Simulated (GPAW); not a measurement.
## TlCl (Pm-3m): ε∞ against the local-field cutoff

The size of the dielectric matrix of TlCl (Pm-3m) is raised step by step, on the same bands.

Symmetry: Pm-3m, No. 221, cubic system. Conventional cell: a = 3.834 Å, b = 3.834 Å, c = 3.834 Å, α = 90.00°, β = 90.00°, γ = 90.00°. Tl on site a is surrounded by 8 Cl at 3.32 Å. Cl on site b is surrounded by 8 Tl at 3.32 Å.

Method: GPAW 26.7.0, PBE, RPA, k-mesh 9×9×9, Lorentzian half width 0.15 eV.

Launch of the response step: `OMP_NUM_THREADS=1 python df.py`. The series took 97 s in all, its band step included, on 1 thread of Arm Neoverse V2, on a shared host.

| cutoff (eV) | time of the step (s) | ε∞ |
| --- | --- | --- |
| 20 | 6 | 5.7624 |
| 40 | 6 | 4.9934 |
| 60 | 7 | 4.9814 |
| 100 | 9 | 4.9645 |
| 150 | 21 | ? |

The number of plane waves grows as cutoff^(3/2); a common extrapolation takes the result as linear in its inverse.

Working, on the rows shown:

| x = cutoff^(−3/2) (eV^−3/2) | y = ε∞ |
| --- | --- |
| 0.0111803 | 5.7624 |
| 0.00395285 | 4.9934 |
| 0.00215166 | 4.9814 |
| 0.001 | 4.9645 |

Means: x̄ = 0.0045712, ȳ = 5.1754. Σ(x − x̄)(y − ȳ) = 0.005215, Σ(x − x̄)² = 6.267e-05. Slope = 0.005215 / 6.267e-05 = 83.21; intercept = ȳ − slope · x̄ = 4.7951. The line misses the rows shown by at most 0.13.

Question: What does the fit predict for the withheld row, and how well does it do?

Answer: At x = 0.00054433 the line gives y = 4.8404. The run gave 4.9563, so the extrapolation is off by 0.12, 14 % of the range in the table. The law describes these rows poorly: it misses even the rows shown by over a tenth of the range.

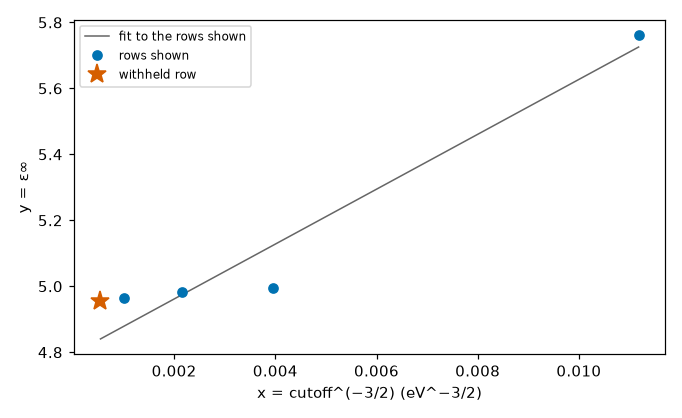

Refitted with all rows, the slope is 78.27 and the intercept 4.8368. The line reaches 4.837 at infinite cutoff, 2.5 % from the last run, while the last two runs differ by 0.17 %. ε∞ moves in steps as shells of reciprocal vectors enter, so the limit is good only to about the larger of these. The cell comes from an older database entry, whose edges can be off by a per cent or so. Excitons are left out. The values come from a sum over the points of one k-mesh and carry its error, which grows as the direct gap shrinks. Spin-orbit coupling is left out.
